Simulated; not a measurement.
# CaZnF4 (I4_1/a): the host for defect calculations, part 3 of 3

Before any defect goes in: CaZnF4 (I4_1/a) at rest, and how it screens a charge.

Plane-wave PAW DFT, PBEsol; relaxation of the host's cell and atoms (the session's first sound run).

So far. Step 3 (Dielectric tensors of the host): The principal values of the electronic dielectric tensor are 2.40, 2.43 and 2.43. The principal values of the static dielectric tensor are 11.12, 13.46 and 13.46.

## 7. Defect free supercell relaxed from displaced atoms

This step: plane-wave PAW DFT, PBEsol; relaxation of the defect-free supercell from random displacements, a test of the host's stability.

File pristine.rattled/input.yaml:

```yaml
crystal:
  lattice:
    - [5.2514896806, 5.2514896806, 0.0]
    - [-5.2514896806, 5.2514896806, 0.0]
    - [0.0, 0.0, 10.9894967471]
  atoms:
    - { symbol: Ca, position: [0.25, 0.25, 0.25] }
    - { symbol: Ca, position: [0.25, 0.75, 0.75] }
    - { symbol: Ca, position: [0.75, 0.25, 0.75] }
    - { symbol: Ca, position: [0.75, 0.75, 0.25] }
    - { symbol: Ca, position: [0.0, 0.0, 0.0] }
    - { symbol: Ca, position: [0.0, 0.5, 0.5] }
    - { symbol: Ca, position: [0.5, 0.0, 0.5] }
    - { symbol: Ca, position: [0.5, 0.5, 0.0] }
    - { symbol: Zn, position: [0.25, 0.25, 0.75] }
    - { symbol: Zn, position: [0.25, 0.75, 0.25] }
    - { symbol: Zn, position: [0.75, 0.25, 0.25] }
    - { symbol: Zn, position: [0.75, 0.75, 0.75] }
    - { symbol: Zn, position: [0.0, 0.0, 0.5] }
    - { symbol: Zn, position: [0.0, 0.5, 0.0] }
    - { symbol: Zn, position: [0.5, 0.0, 0.0] }
    - { symbol: Zn, position: [0.5, 0.5, 0.5] }
    - { symbol: F, position: [0.4700368706, 0.2088056334, 0.6610623526] }
    - { symbol: F, position: [0.4700368706, 0.7088056334, 0.1610623526] }
    - { symbol: F, position: [0.9700368706, 0.2088056334, 0.1610623526] }
    - { symbol: F, position: [0.9700368706, 0.7088056334, 0.6610623526] }
    - { symbol: F, position: [0.0411943666, 0.2200368706, 0.4110623526] }
    - { symbol: F, position: [0.0411943666, 0.7200368706, 0.9110623526] }
    - { symbol: F, position: [0.5411943666, 0.2200368706, 0.9110623526] }
    - { symbol: F, position: [0.5411943666, 0.7200368706, 0.4110623526] }
    - { symbol: F, position: [0.4588056334, 0.2799631294, 0.4110623526] }
    - { symbol: F, position: [0.4588056334, 0.7799631294, 0.9110623526] }
    - { symbol: F, position: [0.9588056334, 0.2799631294, 0.9110623526] }
    - { symbol: F, position: [0.9588056334, 0.7799631294, 0.4110623526] }
    - { symbol: F, position: [0.0299631294, 0.2911943666, 0.6610623526] }
    - { symbol: F, position: [0.0299631294, 0.7911943666, 0.1610623526] }
    - { symbol: F, position: [0.5299631294, 0.2911943666, 0.1610623526] }
    - { symbol: F, position: [0.5299631294, 0.7911943666, 0.6610623526] }
    - { symbol: F, position: [0.2200368706, 0.4588056334, 0.0889376474] }
    - { symbol: F, position: [0.2200368706, 0.9588056334, 0.5889376474] }
    - { symbol: F, position: [0.7200368706, 0.4588056334, 0.5889376474] }
    - { symbol: F, position: [0.7200368706, 0.9588056334, 0.0889376474] }
    - { symbol: F, position: [0.2911943666, 0.4700368706, 0.8389376474] }
    - { symbol: F, position: [0.2911943666, 0.9700368706, 0.3389376474] }
    - { symbol: F, position: [0.7911943666, 0.4700368706, 0.3389376474] }
    - { symbol: F, position: [0.7911943666, 0.9700368706, 0.8389376474] }
    - { symbol: F, position: [0.2088056334, 0.0299631294, 0.8389376474] }
    - { symbol: F, position: [0.2088056334, 0.5299631294, 0.3389376474] }
    - { symbol: F, position: [0.7088056334, 0.0299631294, 0.3389376474] }
    - { symbol: F, position: [0.7088056334, 0.5299631294, 0.8389376474] }
    - { symbol: F, position: [0.2799631294, 0.0411943666, 0.0889376474] }
    - { symbol: F, position: [0.2799631294, 0.5411943666, 0.5889376474] }
    - { symbol: F, position: [0.7799631294, 0.0411943666, 0.5889376474] }
    - { symbol: F, position: [0.7799631294, 0.5411943666, 0.0889376474] }
basis:
  ecutwfc: 420
  xc_grid: 2
hamiltonian:
  xc: pbesol
kpoints:
  mp_grid: { grid: [1, 1, 1] }
scf:
  occupations: { method: fermi_dirac, width: 0.01 }
  max_iter: 80
output:
  forces: true
relax:
  f_tol: 0.01
  max_steps: 120
  random_displacement: { amplitude: 0.08, seed: 57 }
checkpoint:
  write: "../pristine.rattled.run"
  compress: false
  write_wavefunctions: false
  write_every: 100000
```

The run is started by

```console
> dft run input.yaml --threads 4 --pin off --max-ram 7536MiB --backend cpu --events-out ev --progress --plain --runs-dir out
```

Numbers of over 12 decimals in the logs are rounded to 6 here.

What it wrote:

```text
[...]
Crystal: 48 atoms, lattice volume = 606.140 Å³
Basis set: ecut = 420 eV, 11893 PW (Γ), exchange–correlation on 100×100×150 points (8 copies of the dense FFT grid, shifted against one another)
Bands: 248, of which v1, the nominal top of the filled ones, is band 200 counted from 1 (199 counted from 0)
Symmetry: 1 space group operations
k-points: 1
[...]
SCF iter   1: F=—  HF=-66270.184912 eV  |F-HF|=—  |Δ(HF+E_count)|=         —  Δρ=1.54e-2  dr2=8.86e-1  ethr=1.77e-3  ⟨swp⟩=6.0  Hψ=1005  notcnv=0  defer=38
[...]
SCF iter   7: F=-66269.927277 eV  HF=-66269.927279 eV  |F-HF|=2.04e-6  |Δ(HF+E_count)|=   7.73e-6  Δρ=2.58e-5  dr2=2.46e-6  ethr=6.25e-10  ⟨swp⟩=4.0  Hψ=788  notcnv=0
SCF 1 converged in 7 iterations: F = -66269.927277 eV  dr2 = 2.46e-6
[...]
relax step   1: F+E_penalty+E_count = -66269.92727721 eV  Δ(F+E_penalty+E_count) = +0.000e0 eV  max|allowed force component| = 1.607e0 eV/Å  Δτ_max = 0.0000 Å  (7 SCF iters, dr2 threshold 2.50e-6 eV, accepted)
[...]
relax step   2: F+E_penalty+E_count = -66270.83002990 eV  Δ(F+E_penalty+E_count) = -9.028e-1 eV  max|allowed force component| = 7.816e-1 eV/Å  Δτ_max = 0.0911 Å  (7 SCF iters, dr2 threshold 1.00e-4 eV, accepted)
relax step   3: F+E_penalty+E_count = -66271.15581847 eV  Δ(F+E_penalty+E_count) = -3.258e-1 eV  max|allowed force component| = 1.633e-2 eV/Å  Δτ_max = 0.0948 Å  (7 SCF iters, dr2 threshold 3.82e-5 eV, accepted)
relax step   4: F+E_penalty+E_count = -66271.15582146 eV  Δ(F+E_penalty+E_count) = -2.983e-6 eV  max|allowed force component| = 1.676e-2 eV/Å  Δτ_max = 0.0000 Å  (4 SCF iters, accepted)
SCF iter   1: F=—  HF=-66271.160992 eV  |F-HF|=—  |Δ(HF+E_count)|=         —  Δρ=1.62e-3  dr2=6.60e-3  ethr=4.29e-5  ⟨swp⟩=3.0  Hψ=437  notcnv=0  defer=41
[...]
SCF iter   7: F=-66271.156789 eV  HF=-66271.156789 eV  |F-HF|=2.85e-8  |Δ(HF+E_count)|=   4.22e-8  Δρ=3.11e-6  dr2=5.65e-8  ethr=2.50e-11  ⟨swp⟩=4.0  Hψ=788  notcnv=0
SCF 5 converged in 7 iterations: F = -66271.156789 eV  dr2 = 5.65e-8
relax step   5: F+E_penalty+E_count = -66271.15678906 eV  Δ(F+E_penalty+E_count) = -9.676e-4 eV  max|allowed force component| = 1.363e-3 eV/Å  Δτ_max = 0.0171 Å  (7 SCF iters, accepted)
SCF converged after 7 iterations
Free energy (F): -66271.156789 eV
[...]
Internal energy: -66271.156789 eV  (E = F + TS)
E sigma→0 (E₀):  -66271.156789 eV
Fermi energy:    5.762620 eV
[...]
--- Forces (eV/Å), atoms counted from 1 ---
  atom   1  Ca    -0.00001879     0.00017078    -0.00042929
  atom   2  Ca    -0.00039306    -0.00003192    -0.00048045
  atom   3  Ca     0.00028262     0.00038893     0.00038235
  atom   4  Ca    -0.00066625    -0.00055452     0.00003152
  atom   5  Ca     0.00007285    -0.00021841     0.00126432
  atom   6  Ca     0.00001469     0.00046040    -0.00099016
  atom   7  Ca    -0.00019947     0.00059130    -0.00125547
  atom   8  Ca     0.00053422     0.00017827     0.00050460
  atom   9  Zn     0.00024552    -0.00001079    -0.00012354
  atom  10  Zn     0.00009028     0.00016504    -0.00099175
  atom  11  Zn    -0.00084657    -0.00034810    -0.00036157
  atom  12  Zn     0.00012600     0.00047922     0.00108567
  atom  13  Zn     0.00036302     0.00004712    -0.00077055
  atom  14  Zn    -0.00018489     0.00024963     0.00136318
  atom  15  Zn    -0.00016061    -0.00038192     0.00089063
  atom  16  Zn     0.00005650     0.00046137    -0.00029795
  atom  17  F     -0.00050423     0.00069435     0.00011411
  atom  18  F      0.00017130    -0.00047529    -0.00026408
  atom  19  F      0.00040742    -0.00091977     0.00080584
  atom  20  F     -0.00039348     0.00026332     0.00007041
  atom  21  F     -0.00001166    -0.00009469    -0.00002494
  atom  22  F      0.00093413    -0.00005124     0.00002709
  atom  23  F      0.00079263     0.00009594     0.00022292
  atom  24  F     -0.00030879    -0.00036505     0.00026289
  atom  25  F     -0.00074688     0.00041589     0.00028141
  atom  26  F      0.00017699    -0.00028418     0.00015471
  atom  27  F     -0.00001448    -0.00008334     0.00095513
  atom  28  F     -0.00045808    -0.00030326     0.00003920
  atom  29  F      0.00012551     0.00075740     0.00078711
  atom  30  F      0.00045645    -0.00075116     0.00012666
  atom  31  F      0.00102826    -0.00100631     0.00012220
  atom  32  F      0.00018356     0.00014344     0.00032635
  atom  33  F     -0.00044302    -0.00059338    -0.00025850
  atom  34  F     -0.00016230     0.00051919     0.00012023
  atom  35  F      0.00005540     0.00039406     0.00014907
  atom  36  F      0.00042327    -0.00066405    -0.00106008
  atom  37  F      0.00060447    -0.00004643    -0.00056501
  atom  38  F      0.00006918    -0.00031219     0.00000291
  atom  39  F     -0.00047909    -0.00053462     0.00025699
  atom  40  F      0.00044719     0.00086909    -0.00092176
  atom  41  F     -0.00030403     0.00113481    -0.00037494
  atom  42  F     -0.00096437    -0.00032579    -0.00084497
  atom  43  F     -0.00032753    -0.00028578    -0.00043719
  atom  44  F     -0.00009829     0.00064949    -0.00020386
  atom  45  F      0.00066824    -0.00021926     0.00009351
  atom  46  F     -0.00056601     0.00024297    -0.00012443
  atom  47  F     -0.00078159     0.00063767    -0.00039345
  atom  48  F      0.00061879    -0.00092033     0.00074712
  max |Σ_I F_I| component: 2.28e-4 eV/Å
--- Relaxed structure (5 steps of the walk, 5 accepted, 0 SCFs on fresh bases) ---
  F+E_penalty+E_count = -66271.15678906 eV   max|allowed force component| = 1.363e-3 eV/Å
  atoms:
    - { symbol: Ca, position: [0.250899, 0.249704, 0.250927] }
    - { symbol: Ca, position: [0.250574, 0.749631, 0.750946] }
    - { symbol: Ca, position: [0.750526, 0.249623, 0.750920] }
    - { symbol: Ca, position: [0.750927, 0.749703, 0.250930] }
    - { symbol: Ca, position: [0.000790, -0.000180, 0.000922] }
    - { symbol: Ca, position: [0.000657, 0.499520, 0.500949] }
    - { symbol: Ca, position: [0.500658, -0.000500, 0.500964] }
    - { symbol: Ca, position: [0.500781, 0.499847, 0.000944] }
    - { symbol: Zn, position: [0.250555, 0.249793, 0.750947] }
    - { symbol: Zn, position: [0.250853, 0.749539, 0.250989] }
    - { symbol: Zn, position: [0.750896, 0.249501, 0.250948] }
    - { symbol: Zn, position: [0.750593, 0.749787, 0.750917] }
    - { symbol: Zn, position: [0.000542, -0.000343, 0.500944] }
    - { symbol: Zn, position: [0.000926, 0.499660, 0.000867] }
    - { symbol: Zn, position: [0.500937, -0.000283, 0.000908] }
    - { symbol: Zn, position: [0.500510, 0.499616, 0.500909] }
    - { symbol: F, position: [0.470770, 0.209248, 0.661840] }
    - { symbol: F, position: [0.471122, 0.710047, 0.161698] }
    - { symbol: F, position: [0.971131, 0.210136, 0.161598] }
    - { symbol: F, position: [0.970810, 0.709248, 0.661836] }
    - { symbol: F, position: [0.040856, 0.219779, 0.411704] }
    - { symbol: F, position: [0.040584, 0.720064, 0.911756] }
    - { symbol: F, position: [0.540579, 0.220082, 0.911764] }
    - { symbol: F, position: [0.540941, 0.719777, 0.411740] }
    - { symbol: F, position: [0.460874, 0.279252, 0.411771] }
    - { symbol: F, position: [0.460565, 0.779560, 0.911735] }
    - { symbol: F, position: [0.960617, 0.279537, 0.911635] }
    - { symbol: F, position: [0.960923, 0.779301, 0.411769] }
    - { symbol: F, position: [0.030308, 0.289275, 0.661623] }
    - { symbol: F, position: [0.030691, 0.790184, 0.161858] }
    - { symbol: F, position: [0.530688, 0.290217, 0.161868] }
    - { symbol: F, position: [0.530307, 0.789346, 0.661678] }
    - { symbol: F, position: [0.221044, 0.460170, 0.090308] }
    - { symbol: F, position: [0.220859, 0.959150, 0.589947] }
    - { symbol: F, position: [0.720846, 0.459154, 0.589920] }
    - { symbol: F, position: [0.721037, 0.960267, 0.090375] }
    - { symbol: F, position: [0.290334, 0.469909, 0.840315] }
    - { symbol: F, position: [0.291119, 0.969932, 0.339969] }
    - { symbol: F, position: [0.791186, 0.469918, 0.339915] }
    - { symbol: F, position: [0.790270, 0.969878, 0.840350] }
    - { symbol: F, position: [0.210343, 0.029400, 0.839952] }
    - { symbol: F, position: [0.211163, 0.529410, 0.340352] }
    - { symbol: F, position: [0.711128, 0.029426, 0.340343] }
    - { symbol: F, position: [0.710330, 0.529407, 0.839926] }
    - { symbol: F, position: [0.280605, 0.040273, 0.089908] }
    - { symbol: F, position: [0.280410, 0.539183, 0.590332] }
    - { symbol: F, position: [0.780407, 0.039121, 0.590356] }
    - { symbol: F, position: [0.780616, 0.540346, 0.089848] }
```

Run time: 9.9 s. Hardware: 4 threads of Intel Xeon Platinum 8375C at 2.90GHz (Ice Lake), shared host; peak memory 0.82 GiB.

Step by step:

```tsv
step	energy less that of the first step (eV)	largest force component (eV/Å)
1	0.0000	1.6074
2	-0.9028	0.7816
3	-1.2285	0.0163
4	-1.2285	0.0168
5	-1.2295	0.0014
```

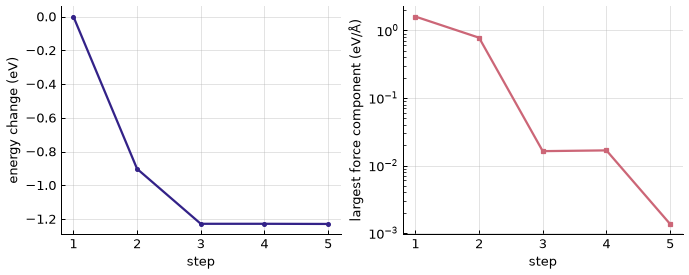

Energy and largest force along the relaxation.

The atoms that moved most (Å, from the sites as typed, ahead of the random displacement, the mean shift of all atoms taken out):

```tsv
atom	dx	dy	dz	length
F36	-0.008	0.011	0.006	0.014
F47	0.008	-0.011	0.005	0.014
F46	0.007	-0.010	0.005	0.014
F33	-0.007	0.010	0.005	0.014
F40	-0.010	-0.008	0.005	0.013
F19	-0.007	0.011	-0.004	0.013
F42	0.010	0.007	0.005	0.013
F43	0.009	0.007	0.005	0.013
```

The relaxation ends 26 meV an atom lower than the displaced start, with a largest force component of 0.0014 eV/Å.

## 8. What came out

| Item | Value |
| --- | --- |
| primitive cell vectors, lengths | 6.632, 6.632, 6.632 Å |
| electronic dielectric constant | principal values (2.40, 2.43, 2.43) |
| static dielectric constant | principal values (11.12, 13.46, 13.46) |
| gap on the k-mesh of the response run (PBEsol) | 5.23 eV |
| supercell relaxed in its symmetry less the displaced and relaxed one | 0.002 eV |
| energy an atom at the zone centre alone less that on the dense mesh | 0.003 eV |

**Reading.** Step 7: The energy fell by 1.230 eV from the randomly displaced start; against the sites as typed, F36 ends farthest off, by 0.01 Å, once the mean shift is taken out. The displaced cell ends within 0.01 eV of the symmetric one relaxed in its symmetry, so no lower structure shows in this supercell. The k-mesh can miss the band edges, so this gap is an upper bound at this level. All at zero temperature.

[Logs are printed without paths, hosts, clocks, repeated set-up lines and the standing remarks that a program may print on its own settings, such as how far it seeks lower states.]

[Hosts, paths, dates, database ids (printed as entryN), source tags and the programs' standing remarks are cut or masked in the printed files.]

[Runs of the host that timed out are not shown.]

[For some hosts the program warned that the k-mesh of the response run may be too coarse for force constants and the static dielectric constant; such warnings are not always shown.]
